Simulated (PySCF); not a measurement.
**quartet CH at 5 levels**

We compute a comparison of 5 runs (U-wB97M-V/def2-TZVPPD, U-wB97X/def2-TZVPPD, UB2PLYP/def2-TZVPPD, UM06-L/def2-TZVPPD, UCCSD(T)/def2-TZVPPD) of quartet CH. The job is set up through a Python script.

Program for the calculation: PySCF 2.14.0.

8 further runs of the same task are left out: 8 set aside as unsound or not needed.

**Experimental background.**

**Q: What was measured, and how?**

A: Both sources treat gas-phase CH. One fits rovibronic lines from laboratory and stellar spectra together [1]. The other records the C²Σ⁺–X²Π bands by pulsed cavity ring-down spectroscopy in a supersonic acetylene/argon slit-jet plasma, and fits them jointly with earlier lines [2]. Uncertainties on the fitted constants are one standard deviation. Values are for ¹²CH unless ¹³CH is named.

**Q: How long is the bond?**

A: In the X²Π ground state the equilibrium length is 1.1198 Å [1]. It is 1.1037 Å in A²Δ and 1.1637 Å in B²Σ⁻ [1]; the last appears to rest on two fitted levels, v = 0 and 1.

For C²Σ⁺ the sources disagree: 1.12777 Å [1] against 1.115798 ± 0.000017 Å [2]. The second is consistent with the equilibrium rotational constant of 14.5634 ± 0.0004 cm⁻¹ [2]. The first is the length that follows from the v = 0 constant, so it appears to be an r₀ value listed as r_e, and the shorter length is the one to compare with a computed minimum.

**Q: What are the rotational constants of the individual levels?**

A: For v = 0 they are 14.19225 ± 0.00006 cm⁻¹ in X²Π, 14.57906 ± 0.00006 cm⁻¹ in A²Δ and 12.6403 ± 0.0002 cm⁻¹ in B²Σ⁻ [1]. Ground-state ¹³CH has 14.1084 ± 0.0001 cm⁻¹ [1].

For C²Σ⁺, v = 0, the two fits give 14.25572 ± 0.00009 cm⁻¹ [1] and 14.25556 ± 0.00004 cm⁻¹ [2], the latter from a larger set of lines. The constant falls to 13.5144 ± 0.0003 cm⁻¹ in v = 1 and 12.6058 ± 0.0004 cm⁻¹ in v = 2 [2].

**Q: What are the vibrational frequencies?**

A: The ground-state fundamental lies at 2732.979 ± 0.001 cm⁻¹, and at 2725.167 ± 0.002 cm⁻¹ in ¹³CH [1]. The harmonic frequency of the ground state is 2860.92 cm⁻¹ [1]. Anharmonicity thus lowers the fundamental by 128 cm⁻¹, and a harmonic calculation is to be set against the higher figure.

The harmonic frequency is 2923.38 cm⁻¹ in A²Δ [1]. In C²Σ⁺ it is 2853.17 cm⁻¹ [1] or 2853.42 ± 0.03 cm⁻¹ [2].

**Q: What are the electronic and dissociation energies?**

A: Measured between potential minima, A²Δ lies 23148.74 cm⁻¹ above the ground state [1]. C²Σ⁺ lies 31809.64 cm⁻¹ [1] or 31809.54 ± 0.01 cm⁻¹ [2] above it. The C–X origin between the v = 0 levels is at 31791.6484 ± 0.0006 cm⁻¹ [2].

The spin-orbit constant for v = 0 is 28.143 ± 0.008 cm⁻¹ in ground-state ¹³CH and −1.102 ± 0.001 cm⁻¹ in A²Δ of ¹²CH [1].

The ground-state well depth D_e is 29374 ± 10 cm⁻¹, quoted from earlier work [1]. The dissociation energy from the lowest level, D₀, is given as 27960 ± 10 cm⁻¹ [1]. The two differ by the zero-point energy and do not appear to be independent determinations.

Sources

[1] "CH in stellar atmospheres: an extensive linelist" (2014, arXiv:1410.4005)
[2] "Cavity Ring-down UV spectroscopy of the C$^2\Sigma^+$-X$^2\Pi$ electronic transition of CH" (2019, arXiv:1905.00251)

This is context; the session makes no direct comparison.

**1. The molecule**

CH has 2 atoms, charge 0, and is taken as a quartet. SMILES of the parent species: `[CH]`. The shape is that of a PBE0-D4/def2-TZVP optimisation. That shape belongs to the parent species and isn't relaxed for this state.

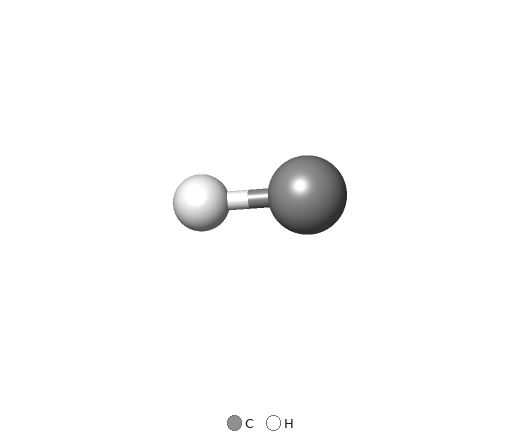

Viewed from a chosen angle; carbon grey, hydrogen white.

**2. A single-point energy at U-wB97M-V/def2-TZVPPD (run 1)**

The input, job.py:

```python
from pyscf import gto, dft

mol = gto.Mole()
mol.atom = '''
C    0.000000   0.000000  -0.004060
H    0.000000   0.000000   1.118400
'''
mol.max_memory = 1860
mol.spin = 3
mol.basis = 'def2-tzvppd'
mol.charge = 0
mol.verbose = 3
mol.build()

mf = dft.UKS(mol)
mf.xc = 'wb97m-v'
mf.conv_tol = 1e-10
mf.nlcgrids.level = 1
mf.grids.level = 5
mf.kernel()
if not mf.converged:
    mf = mf.newton().run(mf.mo_coeff, mf.mo_occ)

energy = mf.e_tot
print(f'total energy: {energy:.8f} hartree')
```

On the command line:

```sh
OMP_NUM_THREADS=1 python job.py
```

The log of the run:

```text
WARN: HOMO -0.114687423486136 >= LUMO -0.278077603930953

converged SCF energy = -38.4430090678437  <S^2> = 3.7512591  2S+1 = 4.0006295
total energy: -38.44300907 hartree
```

Wall time 11 s (1 thread of Arm Neoverse V1, shared host); peak memory 0.3 GiB.

**3. The energy at U-wB97X/def2-TZVPPD (run 2)**

The input, input.py:

```python
from pyscf import gto, dft

system = gto.M(
    atom='C 0.000000 0.000000 -0.004060; H -0.000000 -0.000000 1.118400',
    max_memory=1860,
    spin=3,
    verbose=3,
    charge=0,
    basis='def2-tzvppd',
)

mf = dft.UKS(system, xc='wb97x')
mf.grids.level = 5
mf.conv_tol = 1e-10
mf.kernel()
if not mf.converged:
    mf = mf.newton().run(mf.mo_coeff, mf.mo_occ)

etot = mf.e_tot
print(f'total energy: {etot:.8f} hartree')
```

On the command line:

```sh
OMP_NUM_THREADS=1 python input.py
```

The log of the run:

```text
WARN: HOMO -0.119292093459271 >= LUMO -0.286007035893263

converged SCF energy = -38.4526178280083  <S^2> = 3.7538643  2S+1 = 4.0019317
total energy: -38.45261783 hartree
```

Run time: 4.2 s. Hardware: 1 thread of Arm Neoverse V1, shared host; peak memory 0.27 GiB.

**4. A single-point energy at UB2PLYP/def2-TZVPPD (run 3)**

The input, run.py:

```python
from pyscf import gto, dft, mp

system = gto.Mole()
system.atom = '''
C    0.000000   0.000000  -0.004060
H    0.000000   0.000000   1.118400
'''
system.verbose = 4
system.max_memory = 1860
system.basis = 'def2-tzvppd'
system.spin = 3
system.build()

ks = dft.UKS(system, xc='0.53*HF + 0.47*B88, 0.73*LYP')
ks.grids.level = 5
ks.conv_tol = 1e-10
ks.kernel()
if not ks.converged:
    ks = ks.newton().run(ks.mo_coeff, ks.mo_occ)

pt = mp.MP2(ks, frozen=1).run()
e_final = ks.e_tot + 0.27 * pt.e_corr
print('PT2 part  %.8f' % (0.27 * pt.e_corr))
print('E(%s) = %.9f' % ('B2PLYP', e_final))
```

On the command line:

```sh
OMP_NUM_THREADS=1 python run.py
```

The log of the run:

```text
PySCF version 2.14.0

[INPUT] num. atoms = 2
[INPUT] num. electrons = 7
[INPUT] charge = 0
[INPUT] spin (= nelec alpha-beta = 2S) = 3
[INPUT] symmetry False subgroup None
[INPUT] Mole.unit = angstrom
[INPUT] Symbol           X                Y                Z      unit          X                Y                Z       unit  Magmom
[INPUT]  1 C      0.000000000000   0.000000000000  -0.004060000000 AA    0.000000000000   0.000000000000  -0.007672288066 Bohr   0.0
[INPUT]  2 H      0.000000000000   0.000000000000   1.118400000000 AA    0.000000000000   0.000000000000   2.113469697714 Bohr   0.0

nuclear repulsion = 2.82866495511644
number of shells = 20
number of NR pGTOs = 71
number of NR cGTOs = 54
basis = def2-tzvppd
ecp = {}

[... 36 lines left out ...]
WARN: HOMO -0.12143030634284 >= LUMO -0.278550107374329
[... 42 lines left out ...]
converged SCF energy = -38.4013133627807  <S^2> = 3.7520854  2S+1 = 4.0010426
[... 1 line left out ...]
******** <class 'pyscf.mp.ump2.UMP2'> ********
nocc = (np.int64(4), np.int64(1)), nmo = (53, 53)
frozen orbitals 1
E(UMP2) = -38.4993913958424  E_corr = -0.098078033061685
E(SCS-UMP2) = -38.4919047538404  E_corr = -0.090591391059673
E_corr(same-spin) = -0.0312718253242489
E_corr(oppo-spin) = -0.0668062077374361
PT2 part  -0.02648107
E(B2PLYP) = -38.427794432
```

Run time: 3.9 s. Hardware: 1 thread of Arm Neoverse V1, shared host; peak memory 0.27 GiB.

Run 4 isn't shown in full; the table further down has it.

**5. The energy at UCCSD(T)/def2-TZVPPD (run 5)**

The input, input.py:

```python
from pyscf import gto, scf, cc

mol = gto.M(
    atom='''
C      0.000000     0.000000    -0.004060
H      0.000000     0.000000     1.118400
''',
    basis='def2-tzvppd',
    max_memory=1860,
    verbose=3,
    spin=3,
)

hf = scf.UHF(mol)
hf.conv_tol = 1e-10
hf.kernel()
if not hf.converged:
    hf = hf.newton().run(hf.mo_coeff, hf.mo_occ)

mycc = cc.CCSD(hf, frozen=1)
mycc.kernel()
e_t = mycc.ccsd_t()
energy = mycc.e_tot + e_t
print('Final energy', energy)
```

On the command line:

```sh
OMP_NUM_THREADS=1 python input.py
```

The log of the run:

```text
WARN: HOMO -0.07021188834759 >= LUMO -0.263392969042894

converged SCF energy = -38.2887984065867  <S^2> = 3.7542553  2S+1 = 4.0021271
E(UCCSD) = -38.38343236451718  E_corr = -0.09463395793044098
UCCSD(T) correction = -0.00239646896190912
Final energy -38.38582883347909
```

Run time: 4.2 s. Hardware: 1 thread of Arm Neoverse V1, shared host; peak memory 0.47 GiB.

**6. All runs side by side**

```csv
run,level,nlc grid,frozen core orbitals,energy (Eh),dipole moment (D) of the reference,HOMO energy (eV),LUMO energy (eV),wall time
1,U-wB97M-V/def2-TZVPPD,1,–,-38.443009,0.75,-9.75,-1.96,11 s
2,U-wB97X/def2-TZVPPD,–,–,-38.452618,0.74,-9.94,-2.17,4.2 s
3,UB2PLYP/def2-TZVPPD,–,1,-38.427794,0.66,-8.97,-2.44,3.9 s
4,UM06-L/def2-TZVPPD,–,–,-38.466056,0.69,-6.14,-5.00,7.8 s
5,UCCSD(T)/def2-TZVPPD,–,1,-38.385829,0.58,-11.86,0.93,4.2 s
```

**7. Results**

| quantity | value |
| --- | --- |
| run 5: total energy | -38.38583 Eh |
| run 5: dipole moment (Hartree–Fock density) | 0.58 D |
| run 5: HOMO energy (Hartree–Fock orbitals) (highest over α and β) | -11.86 eV |
| run 5: LUMO energy (Hartree–Fock orbitals) (lowest over α and β) | 0.93 eV |
| run 5: correlation energy (1 core orbital frozen) | -97.0 mEh |
| run 5: (T) correction | -2.40 mEh |
| run 5: ⟨S²⟩ of the reference determinant | 3.754 |
| run 5: T1 diagnostic | 0.022 |

Over runs 1, 2, 3, 4 the dipole moment (its size) runs from 0.66 D (UB2PLYP/def2-TZVPPD) to 0.75 D (U-wB97M-V/def2-TZVPPD). A double hybrid's value is that of its SCF part. Totals of different functionals can't be ranked against each other. All runs together took 31 s, the longest 11 s.
